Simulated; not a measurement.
# NaCl (Fm-3m): V_Cl, q = 0

How does the lattice of NaCl (Fm-3m) respond to V_Cl at charge 0, and which states lie at the filling edge? The model is a cell of 54 host atoms with 1 Cl taken out.

Program: an electronic-structure code. Level of theory: plane-wave PAW DFT, PBEsol; relaxation and single points of a defect supercell. Results are calculated unless marked as measured.

### 1. The starting structure

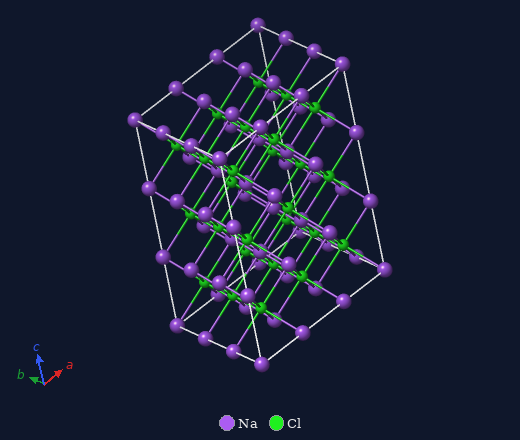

The cell as given, slightly off an axis (sodium purple, chlorine green). Bonds to atoms that aren't drawn are left out. Some periodic images of atoms are drawn too.

The cell holds 53 atoms: 27 Na and 26 Cl. Its edges and angles: a = 11.883 Å, b = 11.883 Å, c = 11.883 Å, α = 60.0°, β = 60.0°, γ = 60.0°. It derives from NaCl (space group Fm-3m). Nearest the centre at fractional (0.500, 0.500, 0.500): Na46 at 2.80 Å, Na50 at 2.80 Å, Na34 at 2.80 Å, Na28 at 2.80 Å, Na44 at 2.80 Å, Na32 at 2.80 Å, Cl10 at 3.96 Å, Cl22 at 3.96 Å.

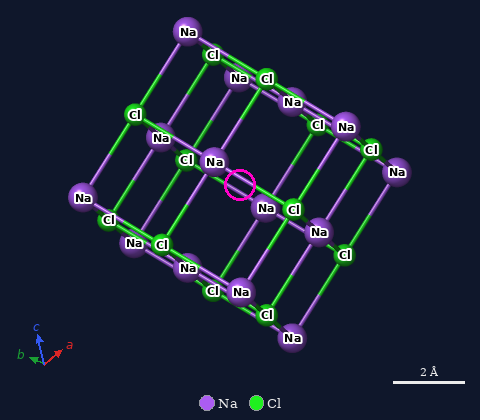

The atoms within 5 Å of the centre. A ring marks the centre wherever it is empty.

Known beforehand: the electronic dielectric constant, 2.56, and the static one, 6.02, from a response run on this crystal (DFPT, PBEsol) at that run's own cell.

The cell's shortest repeat is 11.9 Å.

The run is spin-polarised, with the moment locked to 1 μB.

### 2. Relaxation, PBEsol

Random displacements of about 0.05 Å break the site symmetry at the start, so that the relaxation can reach a distorted minimum if there is one. Forces are taken at one point at (¼, ¼, ¼). The electron count is odd, so at least one spin is unpaired; this run locks the moment at 1 μB.

q0_M1.relax/input.yaml reads:

```yaml
crystal:
  lattice:
    - [0.0, 8.4028819, 8.4028819]
    - [8.4028819, 0.0, 8.4028819]
    - [8.4028819, 8.4028819, 0.0]
  atoms:
    - { symbol: Na, position: [0.0, 0.0, 0.0] }
    - { symbol: Cl, position: [0.16666667, 0.16666667, 0.16666667] }
    - { symbol: Na, position: [0.0, 0.0, 0.33333333] }
    - { symbol: Cl, position: [0.16666667, 0.16666667, 0.5] }
    - { symbol: Na, position: [0.0, 0.0, 0.66666667] }
    - { symbol: Cl, position: [0.16666667, 0.16666667, 0.83333333] }
    - { symbol: Na, position: [0.0, 0.33333333, 0.0] }
    - { symbol: Cl, position: [0.16666667, 0.5, 0.16666667] }
    - { symbol: Na, position: [0.0, 0.33333333, 0.33333333] }
    - { symbol: Cl, position: [0.16666667, 0.5, 0.5] }
    - { symbol: Na, position: [0.0, 0.33333333, 0.66666667] }
    - { symbol: Cl, position: [0.16666667, 0.5, 0.83333333] }
    - { symbol: Na, position: [0.0, 0.66666667, 0.0] }
    - { symbol: Cl, position: [0.16666667, 0.83333333, 0.16666667] }
    - { symbol: Na, position: [0.0, 0.66666667, 0.33333333] }
    - { symbol: Cl, position: [0.16666667, 0.83333333, 0.5] }
    - { symbol: Na, position: [0.0, 0.66666667, 0.66666667] }
    - { symbol: Cl, position: [0.16666667, 0.83333333, 0.83333333] }
    - { symbol: Na, position: [0.33333333, 0.0, 0.0] }
    - { symbol: Cl, position: [0.5, 0.16666667, 0.16666667] }
    - { symbol: Na, position: [0.33333333, 0.0, 0.33333333] }
    - { symbol: Cl, position: [0.5, 0.16666667, 0.5] }
    - { symbol: Na, position: [0.33333333, 0.0, 0.66666667] }
    - { symbol: Cl, position: [0.5, 0.16666667, 0.83333333] }
    - { symbol: Na, position: [0.33333333, 0.33333333, 0.0] }
    - { symbol: Cl, position: [0.5, 0.5, 0.16666667] }
    - { symbol: Na, position: [0.33333333, 0.33333333, 0.33333333] }
    - { symbol: Na, position: [0.33333333, 0.33333333, 0.66666667] }
    - { symbol: Cl, position: [0.5, 0.5, 0.83333333] }
    - { symbol: Na, position: [0.33333333, 0.66666667, 0.0] }
    - { symbol: Cl, position: [0.5, 0.83333333, 0.16666667] }
    - { symbol: Na, position: [0.33333333, 0.66666667, 0.33333333] }
    - { symbol: Cl, position: [0.5, 0.83333333, 0.5] }
    - { symbol: Na, position: [0.33333333, 0.66666667, 0.66666667] }
    - { symbol: Cl, position: [0.5, 0.83333333, 0.83333333] }
    - { symbol: Na, position: [0.66666667, 0.0, 0.0] }
    - { symbol: Cl, position: [0.83333333, 0.16666667, 0.16666667] }
    - { symbol: Na, position: [0.66666667, 0.0, 0.33333333] }
    - { symbol: Cl, position: [0.83333333, 0.16666667, 0.5] }
    - { symbol: Na, position: [0.66666667, 0.0, 0.66666667] }
    - { symbol: Cl, position: [0.83333333, 0.16666667, 0.83333333] }
    - { symbol: Na, position: [0.66666667, 0.33333333, 0.0] }
    - { symbol: Cl, position: [0.83333333, 0.5, 0.16666667] }
    - { symbol: Na, position: [0.66666667, 0.33333333, 0.33333333] }
    - { symbol: Cl, position: [0.83333333, 0.5, 0.5] }
    - { symbol: Na, position: [0.66666667, 0.33333333, 0.66666667] }
    - { symbol: Cl, position: [0.83333333, 0.5, 0.83333333] }
    - { symbol: Na, position: [0.66666667, 0.66666667, 0.0] }
    - { symbol: Cl, position: [0.83333333, 0.83333333, 0.16666667] }
    - { symbol: Na, position: [0.66666667, 0.66666667, 0.33333333] }
    - { symbol: Cl, position: [0.83333333, 0.83333333, 0.5] }
    - { symbol: Na, position: [0.66666667, 0.66666667, 0.66666667] }
    - { symbol: Cl, position: [0.83333333, 0.83333333, 0.83333333] }
  host:
    repeats: [3, 3, 3]
    atoms:
      - { symbol: Na, position: [0.0, 0.0, 0.0] }
      - { symbol: Cl, position: [0.5, 0.5, 0.5] }
basis:
  ecutwfc: 420
  xc_grid: 2
hamiltonian:
  xc: pbesol
  pseudopotentials: { kind: paw, paw: { folder: soft_1 }, xc_functional: pbe }
kpoints:
  mp_grid: { grid: [1, 1, 1], shift: [0.25, 0.25, 0.25] }
magnetization:
  spin_polarized: true
  initial_magnetization: 1
  spin_locking: { lock_magnetization: hard }
scf:
  occupations: { method: fixed }
  max_iter: 60
output:
  forces: true
  charged_corrections:
    epsilon: 2.56
    static_epsilon: 6.02
    defect_position: [0.5, 0.5, 0.5]
relax:
  f_tol: 0.02
  max_steps: 80
  random_displacement: { amplitude: 0.05, seed: 9848 }
checkpoint:
  write: "../q0_M1.relax.run"
  compress: false
  write_wavefunctions: true
  write_every: 100000
```

Run with:

```console
dft run input.yaml --threads 4 --pin off --max-ram 7536MiB --backend cpu --events-out ev --progress --plain --runs-dir out
```

Numbers of over 12 decimals in the logs are rounded to 6 here.

The log of the run:

```text
[... repeated set-up lines and file paths are left out, and long positions are rounded to six places ...]
Engine: dft, x86_64-unknown-linux-gnu
Pseudopotentials: kind: paw
Pseudopotential: Na, paw, valence charge 9, recommended cutoff 420 eV (normal), soft_1/Na.paw
Pseudopotential: Cl, paw, valence charge 7, recommended cutoff 420 eV (normal), soft_1/Cl.paw
Functional definition: PBEsol
  exchange = pbesol_x
  correlation = pbesol_c
Crystal: 53 atoms, lattice volume = 1186.628 Å³
Basis set: ecut = 420 eV, 23289 PW (Γ), exchange–correlation on 160×160×160 points (8 copies of the dense FFT grid, shifted against one another)
Bands: 266, of which v1, the nominal top of the filled ones, is band 213 counted from 1 (212 counted from 0)
Symmetry: 1 space group operations
k-points: 1
Non-local potential: Na, projectors of the file, l = 0: 3, l = 1: 2, l = 2: 1
Non-local potential: Cl, projectors of the file, l = 0: 2, l = 1: 2, l = 2: 1
PAW form: soft (Blöchl's): semilocal exchange-correlation on the pseudo side does not see the compensation charge
PAW frozen core: Na, regenerated for the run's functional, and the local potential with it (the file was generated under x = pbe(κ = 0.804, μ = 0.219515), c = pbe(β = 0.066725))
PAW frozen core: Cl, regenerated for the run's functional, and the local potential with it (the file was generated under x = pbe(κ = 0.804, μ = 0.219515), c = pbe(β = 0.066725))
PAW one-centre angular grid: Na, 110 points (default); XC on 64 Gauss nodes
PAW one-centre angular grid: Cl, 110 points (default); XC on 64 Gauss nodes
Initial density: superposition of atomic densities (chi_scale 0.1, normalization cell, long waves kept (reshape's long-wave potential 0.26 eV rms))
Starting moments: Σ|m| = 1 μB on 53 of 53 sites
Initial wavefunctions: pseudopotential atomic-orbital guess
Functional: x = pbesol(κ = 0.804, μ = 0.123457), c = pbesol(β = 0.046)
SCF iter   1: F=—  HF=-67549.053201 eV  |F-HF|=—  |Δ(HF+E_count)|=         —  Δρ=3.78e-2 (↑3.57e-2 ↓3.78e-2)  dr2=5.56e1  dr2_m=4.32e-2  M=1.000 μB ∫|m|=1.014 μB  β_m=0.30  ethr=3.10e-3  ⟨swp⟩=5.0  Hψ=1460  notcnv=0  defer=98
preconditioner: auto → Resta (q_TF=auto, 2.299 Å⁻¹)  ε∞=2.9  [insulator: Δε(μ)=1.926 eV  Ē_g=11.298 eV  n_scr=258 (ndim 8)  ℏωp=15.6 eV  f_vac=0.003  ε∞_Penn≈2.9]
spin=Collinear: Resta preconditioning applied to the charge; magnetization (m = ρ↑ − ρ↓) channel mixes plain (no charge-response kernel on spin).
SCF iter   2: F=—  HF=-67532.020328 eV  |F-HF|=—  |Δ(HF+E_count)|=    1.70e1  Δρ=2.19e-2 (↑2.04e-2 ↓2.19e-2)  dr2=2.11e1  dr2_m=2.30e-2  M=1.000 μB ∫|m|=1.012 μB  β_m=0.51  ethr=3.10e-3  ⟨swp⟩=3.0  Hψ=950  notcnv=0  defer=102
SCF iter   3: F=—  HF=-67522.613245 eV  |F-HF|=—  |Δ(HF+E_count)|=    9.41e0  Δρ=4.31e-3 (↑4.24e-3 ↓4.31e-3)  dr2=1.07e0  dr2_m=1.21e-3  M=1.000 μB ∫|m|=1.014 μB  β_m=0.76  ethr=3.10e-3  ⟨swp⟩=3.5  Hψ=876  notcnv=0  defer=103
SCF iter   4: F=—  HF=-67522.274110 eV  |F-HF|=—  |Δ(HF+E_count)|=   3.39e-1  Δρ=9.89e-4 (↑9.79e-4 ↓9.89e-4)  dr2=6.30e-2  dr2_m=1.96e-5  M=1.000 μB ∫|m|=1.018 μB  β_m=0.71  ethr=2.52e-4  ⟨swp⟩=3.5  Hψ=999  notcnv=0  defer=103
SCF iter   5: F=—  HF=-67522.265832 eV  |F-HF|=—  |Δ(HF+E_count)|=   8.28e-3  Δρ=3.46e-4 (↑3.23e-4 ↓3.46e-4)  dr2=6.50e-3  dr2_m=7.00e-6  M=1.000 μB ∫|m|=1.020 μB  β_m=0.86  ethr=1.48e-5  ⟨swp⟩=4.0  Hψ=867  notcnv=0  defer=103
SCF iter   6: F=—  HF=-67522.272020 eV  |F-HF|=—  |Δ(HF+E_count)|=   6.19e-3  Δρ=7.62e-5 (↑7.15e-5 ↓7.62e-5)  dr2=2.42e-4  dr2_m=4.88e-7  M=1.000 μB ∫|m|=1.019 μB  β_m=0.93  ethr=1.53e-6  ⟨swp⟩=3.0  Hψ=697  notcnv=0  defer=103
SCF iter   7: F=—  HF=-67522.272328 eV  |F-HF|=—  |Δ(HF+E_count)|=   3.07e-4  Δρ=1.15e-5 (↑1.02e-5 ↓1.15e-5)  dr2=3.98e-6  dr2_m=5.21e-8  M=1.000 μB ∫|m|=1.019 μB  β_m=0.96  ethr=5.69e-8  ⟨swp⟩=2.5  Hψ=718  notcnv=0  defer=103
SCF iter   8: F=-67522.272335 eV  HF=-67522.272335 eV  |F-HF|=1.52e-7  |Δ(HF+E_count)|=   7.87e-6  Δρ=2.45e-6 (↑2.29e-6 ↓2.45e-6)  dr2=2.93e-7  dr2_m=1.40e-9  M=1.000 μB ∫|m|=1.019 μB  ethr=9.36e-10  ⟨swp⟩=4.0  Hψ=1342  notcnv=0
SCF 1 converged in 8 iterations: F = -67522.272335 eV  dr2 = 2.93e-7
  greatest PAW one-centre occupation: 0.999 electrons in one spin orbital (limit 2), on the Na atom at site 18 (counted from 0), in its partial waves of l = 0
relax step   1: F+E_penalty+E_count = -67522.27233529 eV  Δ(F+E_penalty+E_count) = +0.000e0 eV  max|allowed force component| = 1.975e-1 eV/Å  Δτ_max = 0.0000 Å  (8 SCF iters, dr2 threshold 1.00e-5 eV, accepted)
[... the SCF cycles and remarks between the steps are left out from here to the last step ...]
relax step   2: F+E_penalty+E_count = -67522.40319568 eV  Δ(F+E_penalty+E_count) = -1.309e-1 eV  max|allowed force component| = 7.303e-2 eV/Å  Δτ_max = 0.0684 Å  (7 SCF iters, dr2 threshold 2.44e-6 eV, accepted)
SCF iter   1: F=—  HF=-67522.465957 eV  |F-HF|=—  |Δ(HF+E_count)|=         —  Δρ=1.57e-3 (↑1.42e-3 ↓1.57e-3)  dr2=7.72e-2  dr2_m=1.00e-4  M=1.000 μB ∫|m|=1.020 μB  β_m=0.30  ethr=1.26e-4  ⟨swp⟩=5.0  Hψ=984  notcnv=0  defer=103
SCF iter   2: F=—  HF=-67522.449074 eV  |F-HF|=—  |Δ(HF+E_count)|=   1.69e-2  Δρ=1.14e-3 (↑1.04e-3 ↓1.14e-3)  dr2=4.18e-2  dr2_m=4.86e-5  M=1.000 μB ∫|m|=1.020 μB  β_m=0.65  ethr=1.82e-5  ⟨swp⟩=2.0  Hψ=572  notcnv=0  defer=103
SCF iter   3: F=—  HF=-67522.430534 eV  |F-HF|=—  |Δ(HF+E_count)|=   1.85e-2  Δρ=1.63e-4 (↑1.61e-4 ↓1.63e-4)  dr2=1.41e-3  dr2_m=7.30e-7  M=1.000 μB ∫|m|=1.019 μB  β_m=0.82  ethr=9.84e-6  ⟨swp⟩=3.0  Hψ=813  notcnv=0  defer=103
SCF iter   4: F=—  HF=-67522.430144 eV  |F-HF|=—  |Δ(HF+E_count)|=   3.90e-4  Δρ=3.64e-5 (↑3.60e-5 ↓3.64e-5)  dr2=9.29e-5  dr2_m=2.61e-8  M=1.000 μB ∫|m|=1.020 μB  β_m=0.81  ethr=3.31e-7  ⟨swp⟩=2.5  Hψ=646  notcnv=0  defer=103
SCF iter   5: F=—  HF=-67522.430992 eV  |F-HF|=—  |Δ(HF+E_count)|=   8.48e-4  Δρ=1.20e-5 (↑1.18e-5 ↓1.20e-5)  dr2=1.09e-5  dr2_m=3.51e-9  M=1.000 μB ∫|m|=1.020 μB  β_m=0.90  ethr=2.19e-8  ⟨swp⟩=2.0  Hψ=591  notcnv=0  defer=101
SCF iter   6: F=—  HF=-67522.430992 eV  |F-HF|=—  |Δ(HF+E_count)|=   6.80e-7  Δρ=2.79e-6 (↑2.79e-6 ↓2.75e-6)  dr2=4.01e-7  dr2_m=4.17e-11  M=1.000 μB ∫|m|=1.020 μB  β_m=0.87  ethr=2.57e-9  ⟨swp⟩=2.5  Hψ=860  notcnv=0  defer=101
SCF iter   7: F=-67522.430992 eV  HF=-67522.430992 eV  |F-HF|=7.38e-9  |Δ(HF+E_count)|=   3.23e-8  Δρ=6.32e-7 (↑6.32e-7 ↓6.26e-7)  dr2=2.31e-8  dr2_m=4.09e-11  M=1.000 μB ∫|m|=1.020 μB  ethr=2.35e-11  ⟨swp⟩=4.0  Hψ=1547  notcnv=0
SCF 3 converged in 7 iterations: F = -67522.430992 eV  dr2 = 2.31e-8
relax step   3: F+E_penalty+E_count = -67522.43099161 eV  Δ(F+E_penalty+E_count) = -2.780e-2 eV  max|allowed force component| = 5.463e-3 eV/Å  Δτ_max = 0.0412 Å  (7 SCF iters, accepted)
NSCF: frozen V_eff on 1 k-points
the search or the solves at the SCF's close may have found levels that the self-consistency loop had missed (the run counts none). By its estimate they hold under 1e-12 electrons; where the run keeps them, the occupations were computed again with them
the band table was solved once a step of the walk had ended and its energy, with any forces and stress, was formed, with the checks that follow a solve (2681 applications of the Hamiltonian). They found nothing against the state; [...]
SCF converged after 7 iterations
Stability checked in part: among states of this total moment the steps that led to this state did not find it unstable. No probe was made; neither looks for a lower state of another moment (fixed_total_moment; see scf.lower_state_search)
Magnetization: 1.0000 μB (213.0000 up, 212.0000 down)
Absolute magnetization: 1.0203 μB (∫|ρ↑−ρ↓|, with the PAW one-centre terms)
Spin contamination: 0.0008 ħ² per cell (⟨S²⟩ above its minimum at these occupations)
Per-site moments (μB) at R_I (Å): [(0.000466113, 1.153055), (0.000291581, 1.154737), (0.00155084, 1.154989), [... 50 left out ...]
Free energy (F): -67522.430992 eV
Harris-Foulkes:  -67522.430992 eV  (|F-HF|=7.38e-9)
Internal energy: -67522.430992 eV  (E = F + TS)
E sigma→0 (E₀):  -67522.430992 eV
Fermi energy:    5.008283 (↑ 5.008283, ↓ 0.956275) eV
--- Per-component energies (eV) ---
  E_band       = -6317.446085
  E_kinetic    = 7049.156065
  E_local      = -45392.199409  (includes V_loc(G=0)·N_el)
  E_nonlocal   = 8349.095212
  E_hartree    = 15354.227599
  E_xc         = -3766.964673
  E_vxc        = -4311.914876  (∫ρ·V_xc dr)
  E_paw        = -24338.050725  (= ΣΔE_a)
  E_vpaw       = -2720.035536  (= ΣTr[D̂ρ^β])
  E_aug_tail   = 0.003346  (compensation charges beyond the density's cutoff)
  E_ewald      = -24781.214376
  E_core_change = 3.515970  (= ΣΔE_core)
  E_smearing   = -0.000000  (= −TS)
  E_closure    = 0.000000  (closes the sum)
  Σ components = -67522.430992   (vs F -67522.430992, Δ=0.00e0)
--- Forces (eV/Å), atoms counted from 1 ---
  atom   1  Na     0.00196005    -0.00058589    -0.00138021
  atom   2  Cl     0.00153134     0.00130096     0.00211026
  [... 9 atoms left out ...]
  atom  12  Cl    -0.00039638     0.00028878     0.00082904
  [... 3 atoms left out ...]
  atom  16  Cl    -0.00168949    -0.00004411    -0.00014935
  [... 11 atoms left out ...]
  atom  28  Na     0.00025774     0.00275513     0.00159624
  atom  29  Cl     0.00024377     0.00246670     0.00155199
  [... 1 atom left out ...]
  atom  31  Cl    -0.00010758     0.00218952    -0.00005709
  atom  32  Na    -0.00021169    -0.00265900     0.00098976
  [... 1 atom left out ...]
  atom  34  Na    -0.00317187    -0.00275656    -0.00068128
  [... 9 atoms left out ...]
  atom  44  Na     0.00266544     0.00098946     0.00008773
  [... 1 atom left out ...]
  atom  46  Na    -0.00081168    -0.00250959    -0.00546450
  [... 3 atoms left out ...]
  atom  50  Na    -0.00168052    -0.00313538    -0.00158916
  [... 3 atoms left out ...]
  max |Σ_I F_I| component: 1.32e-4 eV/Å
--- Band table (eV) ---
  k-point 0 ↑: bands = ["-47.6275", "-47.6263", "-47.6260", "-47.6258", [... 258 left out ...] "10.7750", "10.8375", "10.8830", "10.8841"]
  k-point 0 ↓: bands = ["-47.6192", "-47.6181", "-47.6178", "-47.6176", [... 258 left out ...] "10.7899", "10.8576", "10.8978", "10.8990"]
--- Relaxed structure (3 steps of the walk, 3 accepted, 0 SCFs on fresh bases) ---
  F+E_penalty+E_count = -67522.43099161 eV   max|allowed force component| = 5.463e-3 eV/Å
  atoms:
    - { symbol: Na, position: [0.000183, 0.000383, -0.000618] }
    - { symbol: Cl, position: [0.166571, 0.166984, 0.166093] }
    [... 9 atoms left out ...]
    - { symbol: Cl, position: [0.166927, 0.500487, 0.832476] }
    [... 3 atoms left out ...]
    - { symbol: Cl, position: [0.167097, 0.833385, 0.499465] }
    [... 11 atoms left out ...]
    - { symbol: Na, position: [0.332261, 0.332912, 0.667080] }
    - { symbol: Cl, position: [0.499931, 0.500505, 0.832368] }
    [... 1 atom left out ...]
    - { symbol: Cl, position: [0.500052, 0.833376, 0.166459] }
    - { symbol: Na, position: [0.332734, 0.667683, 0.332169] }
    [... 1 atom left out ...]
    - { symbol: Na, position: [0.332400, 0.668098, 0.667177] }
    [... 9 atoms left out ...]
    - { symbol: Na, position: [0.667608, 0.332785, 0.331801] }
    [... 1 atom left out ...]
    - { symbol: Na, position: [0.667848, 0.332997, 0.666850] }
    [... 3 atoms left out ...]
    - { symbol: Na, position: [0.667683, 0.668100, 0.331993] }
    [... 3 atoms left out ...]
```

Elapsed: 86 s, on 4 threads of Intel Xeon Platinum 8259CL at 2.50GHz (Skylake/Cascade Lake), shared host; peak memory 3.4 GiB; 5.5 min of CPU time.

Relaxation path:

```csv
step,energy less that of the first step (eV),largest force component (eV/Å)
1,0.0000,0.1975
2,-0.1309,0.0730
3,-0.1587,0.0055
```

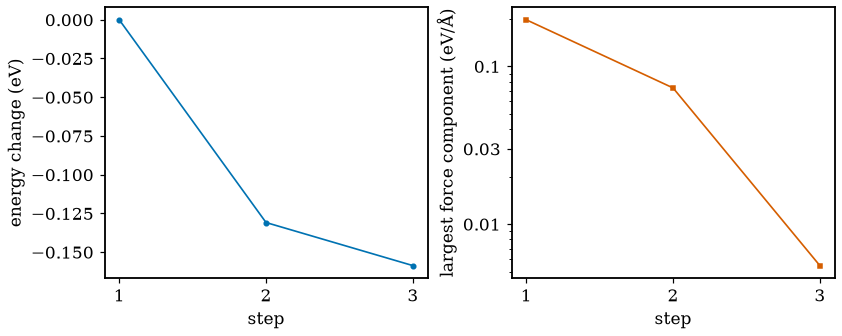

Energy and largest force along the relaxation.

The atoms that moved most (Å, from the sites as typed, ahead of the random displacement, the mean shift of all atoms taken out):

```csv
atom,dx,dy,dz,length
Na34,0.017,0.001,0.000,0.017
Na50,0.002,0.002,0.017,0.017
Na44,-0.016,-0.001,-0.001,0.017
Na28,0.001,-0.001,-0.016,0.016
Na46,0.000,0.016,0.003,0.016
Na32,0.000,-0.010,0.000,0.010
Cl43,0.005,0.001,-0.003,0.006
Cl24,0.000,-0.004,0.005,0.006
```

The largest force component ends at 0.0055 eV/Å, within the tolerance of 0.02 eV/Å. The energy fell by 0.16 eV, counted from the randomly displaced start.

Neighbours of the ideal centre at the end:

```csv
atom,distance (Å)
Na46,2.812
Na28,2.814
Na32,2.816
Na34,2.817
Na44,2.818
Na50,2.822
Cl24,3.949
Cl29,3.952
Cl39,3.954
Cl12,3.955
Cl22,3.955
Cl45,3.958
Cl10,3.958
Cl43,3.959
Cl16,3.959
Cl33,3.961
```

[end of part 1 of 2]

[Logs are printed without paths, hosts, clocks, repeated set-up lines and the standing remarks that a program may print on its own settings, such as how far it seeks lower states.]

[Hosts, paths, dates, database ids (printed as entryN), source tags and the programs' standing remarks are cut or masked in the printed files.]

[A defect's name tells the site on which it was built; relaxed atoms can leave that site.]

[For some hosts the program warned that the k-mesh of the response run may be too coarse for force constants and the static dielectric constant; such warnings are not shown here.]
